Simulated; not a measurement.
# TiAl: properties of a relaxed candidate, part 2 of 2

Aim: for this structure of TiAl, see whether it has a gap, which orbitals make up the states near it and how charge is shared, tighten the relaxation and compute its phonons.

DFT PBE, scalar-relativistic, plane waves, PAW. Earlier steps stand in the parts before.

**4. Phonon dispersion**

input.yaml

```yaml
crystal:
  lattice:
    - [2.8253521409, 0.0, 0.0]
    - [0.0, 2.8253521409, 0.0]
    - [0.0, 0.0, 4.0764215337]
  atoms:
    - { symbol: Ti, position: [0.5, 0.5, 0.5] }
    - { symbol: Al, position: [0.0, 0.0, 0.0] }
basis:
  ecutwfc: 420
kpoints:
  mp_grid: { grid: [20, 20, 14] }
hamiltonian:
  xc: pbe
scf:
  occupations: { method: fermi_dirac, width: 0.15 }
output:
  eigenvalues: true
phonons:
  method: dfpt
  eigenvectors: true
  qmesh: [4, 4, 2]
  temperatures: { t_max: 1000, t_step: 100 }
  qpath:
    path:
      - [[0.0, 0.0, 0.0], [0.0, 0.5, 0.0], [0.5, 0.5, 0.0], [0.0, 0.0, 0.0], [0.0, 0.0, 0.5], [0.0, 0.5, 0.5], [0.5, 0.5, 0.5], [0.0, 0.0, 0.5]]
      - [[0.0, 0.5, 0.0], [0.0, 0.5, 0.5]]
      - [[0.5, 0.5, 0.0], [0.5, 0.5, 0.5]]
    npoints: 8
```

Run with:

```
$ dft run input.yaml --threads 1 --pin off --max-ram 2560MiB --backend cpu --events-out ev --progress --plain --runs-dir out
```

Output:

```text
Warning: RAYON_NUM_THREADS=1 ignored (pool sized by the plan → 1); use --threads N
Engine: dft, x86_64-unknown-linux-gnu
Pseudopotentials: kind: paw
Pseudopotential: Ti, paw, valence charge 12, recommended cutoff 420 eV (normal), Ti.paw
Pseudopotential: Al, paw, valence charge 3, recommended cutoff 420 eV (normal), Al.paw
Functional definition: PBE
  parameter kappa = 0.804
  parameter beta = 0.06672455060314922
  exchange = pbe_x(kappa = kappa, mu = beta*pi^2/3)
  correlation = pbe_c(beta = beta)
Crystal: 2 atoms, lattice volume = 32.541 Å³
Basis set: ecut = 420 eV, 649 PW (Γ), exchange–correlation on 40×40×60 points (8 copies of the dense FFT grid, shifted against one another)
Bands: 12, of which v1, the nominal top of the filled ones, is band 8 counted from 1 (7 counted from 0)
Symmetry: 16 space group operations
k-points: 528 of 5600
Non-local potential: Ti, projectors of the file, l = 0: 3, l = 1: 2, l = 2: 3, l = 3: 1
Non-local potential: Al, projectors of the file, l = 0: 2, l = 1: 2, l = 2: 1
PAW form: soft (Blöchl's): semilocal exchange-correlation on the pseudo side does not see the compensation charge
PAW one-centre angular grid: Ti, 590 points (default); XC on 64 Gauss nodes
PAW one-centre angular grid: Al, 110 points (default); XC on 64 Gauss nodes
Initial density: superposition of atomic densities (neutral atoms: chi_scale 0, normalization atom), corrected by the library's trained network
Initial wavefunctions: pseudopotential atomic-orbital guess
Functional: x = pbe(κ = 0.804, μ = 0.2195149727645171), c = pbe(β = 0.06672455060314922)
SCF iter   1: F=—  HF=-3038.047106 eV  |F-HF|=—  |Δ(HF+E_count)|=         —  Δρ=2.86e-3  dr2=2.32e-3  ethr=1.77e-3  ⟨swp⟩=4.9  Hψ=31505  notcnv=0
preconditioner: auto → none  [metal: Δε(μ)=0.006 eV  Ē_g=5.260 eV  σ=0.150 eV  W_gap=0.01  n_scr=6 (ndim 8)  ℏωp=17.2 eV  f_vac=0.000  D(μ)=1.78/eV (n_scr^D=20)  sad-step TF]
SCF iter   2: F=—  HF=-3038.046938 eV  |F-HF|=—  |Δ(HF+E_count)|=   1.67e-4  Δρ=1.77e-3  dr2=1.12e-3  ethr=1.55e-5  ⟨swp⟩=1.1  Hψ=10594  notcnv=0
SCF iter   3: F=—  HF=-3038.046871 eV  |F-HF|=—  |Δ(HF+E_count)|=   6.77e-5  Δρ=1.36e-4  dr2=5.41e-6  ethr=7.45e-6  ⟨swp⟩=1.8  Hψ=7043  notcnv=0
SCF iter   4: F=—  HF=-3038.046872 eV  |F-HF|=—  |Δ(HF+E_count)|=   1.34e-6  Δρ=5.00e-5  dr2=1.09e-6  ethr=3.60e-8  ⟨swp⟩=2.1  Hψ=8466  notcnv=0
SCF iter   5: F=—  HF=-3038.046872 eV  |F-HF|=—  |Δ(HF+E_count)|=   4.34e-7  Δρ=9.54e-6  dr2=9.61e-9  ethr=7.24e-9  ⟨swp⟩=2.2  Hψ=8106  notcnv=0
SCF iter   6: F=—  HF=-3038.046872 eV  |F-HF|=—  |Δ(HF+E_count)|=   6.69e-9  Δρ=2.19e-6  dr2=8.97e-10  ethr=6.41e-11  ⟨swp⟩=2.1  Hψ=9983  notcnv=0
SCF iter   7: F=-3038.046872 eV  HF=-3038.046872 eV  |F-HF|=2.27e-12  |Δ(HF+E_count)|=  2.03e-10  Δρ=1.84e-7  dr2=4.05e-12  ethr=1.00e-12  ⟨swp⟩=3.2  Hψ=26891  notcnv=0
the search or the solves at the SCF's close seem to have found levels that the self-consistency loop had missed (the run counts 1). By its estimate they hold under 1e-12 electrons; where the run keeps them, the occupations were computed again with them
SCF 1 converged in 7 iterations: F = -3038.046872 eV  dr2 = 4.05e-12
phonons: the bands overlap, so this run is a metal and interpolates without the dipole-dipole term. If the crystal is really an insulator or semiconductor, its LO-TO splitting is missing
NSCF: frozen V_eff on 528 k-points
NSCF: frozen V_eff on 968 k-points
DFPT response loops at q = (0, 0, 0) (fractional): preconditioner auto → Kerker (q_TF=auto, 2.398 Å⁻¹) (partly filled bands, converged f_vac=0.000); β = 1.00, the filter's whole step (`scf.mixing.beta` (0.50) is not read by the response loops under this deck's `scf.mixing.preconditioner`; to damp them name `kerker` or `kerker_dos`, under which they read `scf.mixing.beta`, and type it under 1.00, their step now; both keys bind the ground state too); Broyden in place of MSR1
NSCF: frozen V_eff on 1936 k-points
DFPT response loops at q = (0, 0, -0.5) (fractional): mixed as the last ones told, above
NSCF: frozen V_eff on 3520 k-points
DFPT response loops at q = (0, 0.25, 0) (fractional): mixed as the last ones told, above
NSCF: frozen V_eff on 3520 k-points
DFPT response loops at q = (0, 0.25, -0.5) (fractional): mixed as the last ones told, above
NSCF: frozen V_eff on 1936 k-points
DFPT response loops at q = (0, -0.5, 0) (fractional): mixed as the last ones told, above
NSCF: frozen V_eff on 1936 k-points
DFPT response loops at q = (0, -0.5, -0.5) (fractional): mixed as the last ones told, above
NSCF: frozen V_eff on 6400 k-points
DFPT response loops at q = (0.25, 0.25, 0) (fractional): mixed as the last ones told, above
phonons.qmesh, q = [0.2500, 0.2500, 0.0000]: its response loops start from zero, take more passes and end by a threshold: the memory limit or budget leaves too little room for the subspace of the ground state's own states beside the solves, or none could be made (phonons.method)
NSCF: frozen V_eff on 6400 k-points
DFPT response loops at q = (0.25, 0.25, -0.5) (fractional): mixed as the last ones told, above
phonons.qmesh, q = [0.2500, 0.2500, -0.5000]: its response loops start from zero, take more passes and end by a threshold: the memory limit or budget leaves too little room for the subspace of the ground state's own states beside the solves, or none could be made (phonons.method)
NSCF: frozen V_eff on 3520 k-points
DFPT response loops at q = (0.25, -0.5, 0) (fractional): mixed as the last ones told, above
NSCF: frozen V_eff on 3520 k-points
DFPT response loops at q = (0.25, -0.5, -0.5) (fractional): mixed as the last ones told, above
```

Wall time 39 min (1 thread of Intel Xeon Platinum 8488C (Sapphire Rapids), shared host).

It was stopped at the time limit.

**5. Linear response at Γ**

input.yaml

```yaml
crystal:
  lattice:
    - [2.8253521409, 0.0, 0.0]
    - [0.0, 2.8253521409, 0.0]
    - [0.0, 0.0, 4.0764215337]
  atoms:
    - { symbol: Ti, position: [0.5, 0.5, 0.5] }
    - { symbol: Al, position: [0.0, 0.0, 0.0] }
basis:
  ecutwfc: 420
kpoints:
  mp_grid: { grid: [20, 20, 14] }
hamiltonian:
  xc: pbe
scf:
  occupations: { method: fermi_dirac, width: 0.15 }
output:
  eigenvalues: true
phonons:
  method: dfpt
  eigenvectors: true
```

Run with:

```
$ dft run input.yaml --threads 1 --pin off --max-ram 2560MiB --backend cpu --events-out ev --progress --plain --runs-dir out
```

Output (excerpt; [...] marks lines left out):

```text
Warning: RAYON_NUM_THREADS=1 ignored (pool sized by the plan → 1); use --threads N
zone centre: on kpoints.mp_grid the ground state, and the responses unless they are solved on pairs of k-points, stand on 968 of the mesh's 5600 k-points, reduced under 8 symmetry operations, with k and −k counted as one. Each operation leaves every solved displacement unchanged or reverses it
[...]
[... 4 set-up lines as earlier in the session ...]
[...]
Crystal: 2 atoms, lattice volume = 32.541 Å³
Basis set: ecut = 420 eV, 649 PW (Γ), exchange–correlation on 40×40×60 points (8 copies of the dense FFT grid, shifted against one another)
Bands: 12, of which v1, the nominal top of the filled ones, is band 8 counted from 1 (7 counted from 0)
[...]
SCF converged after 7 iterations
Free energy (F): -3038.046872 eV
[...]
E sigma→0 (E₀):  -3037.981206 eV
Entropy (-TS):   -0.131331 eV (-65.665 meV/atom)
Fermi energy:    10.974950 eV
[...]
--- Band table (eV; the first three rows and the last of 968) ---
  k-point 0: bands = ["-45.6562", "-22.0462", "-21.6282", "-21.6282", "1.9216", "9.0814", "10.0950", "10.5640", "13.1045", "13.1045", "14.2326", "17.0807"]
[...]
--- Phonons (Γ-DFPT): 4 representative perturbations + reference, on 968 of 5600 k-points (Σ response iterations 12) ---
  k mesh reduced under 8 symmetry operations, with k and −k counted as one. Each operation leaves every solved displacement unchanged or reverses it
  ASR residual: 3.101e-3 → 0.000e0 eV/Å²; symmetrization residual: 6.649e-6 eV/Å²
  ASR residual per site (eV/Å²): 3.10e-3 5.68e-5
  Γ frequencies (cm⁻¹): 0.00 0.00 0.00 260.21 260.21 302.28
  non-analytic LO–TO correction: not included (Born effective charges unavailable; polar crystals: no LO–TO splitting at Γ)
```

Run time: 98 s. Hardware: 1 thread of Intel Xeon Platinum 8488C (Sapphire Rapids), shared host; peak memory 1.4 GiB.

Optical levels at the zone centre, without the three acoustic modes (i: imaginary):

```tsv
cm⁻¹	modes
260	2
302	1
```

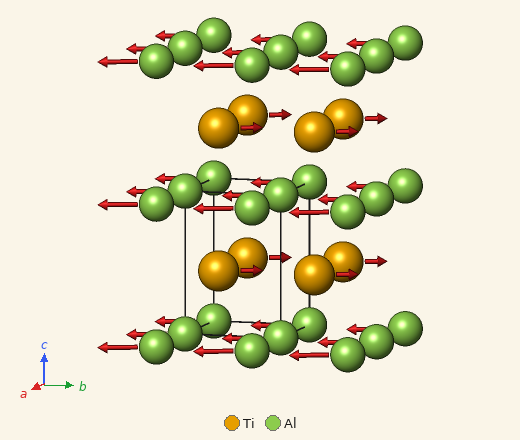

Displacements in the lowest optical mode (260 cm⁻¹), as red arrows in proportion to each atom's move. It is one member of a degenerate level, so its direction within the level is arbitrary.

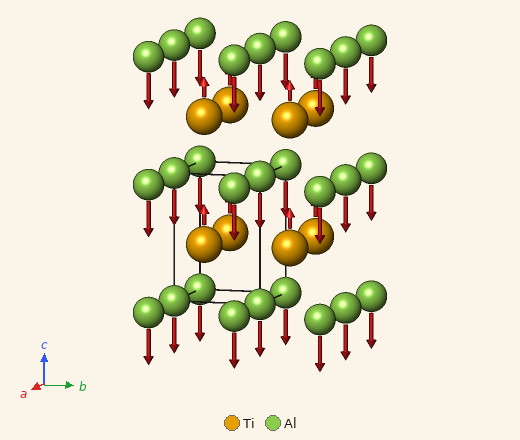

Displacements in the highest mode (302 cm⁻¹), as red arrows in proportion to each atom's move.

**6. Outcome**

This closing draws on all 2 parts.

| quantity | value |
| --- | --- |
| gap | none (metal) |
| states at the Fermi level | 1.74 per eV per cell |
| Bader charges | Ti +0.68, Al -0.68 e |
| optical modes at Γ | 260 to 302 cm⁻¹ |

What this shows: It comes out metallic. Of the projected weight within 0.25 eV of the Fermi level, the largest part is Ti 3d (83 %). Charge transfer between the atoms is moderate (Bader charges up to 0.7 e). No zone-centre mode is imaginary. That tests stability at Γ alone. In a metal such response values depend on mesh and smearing, which were not converged here.
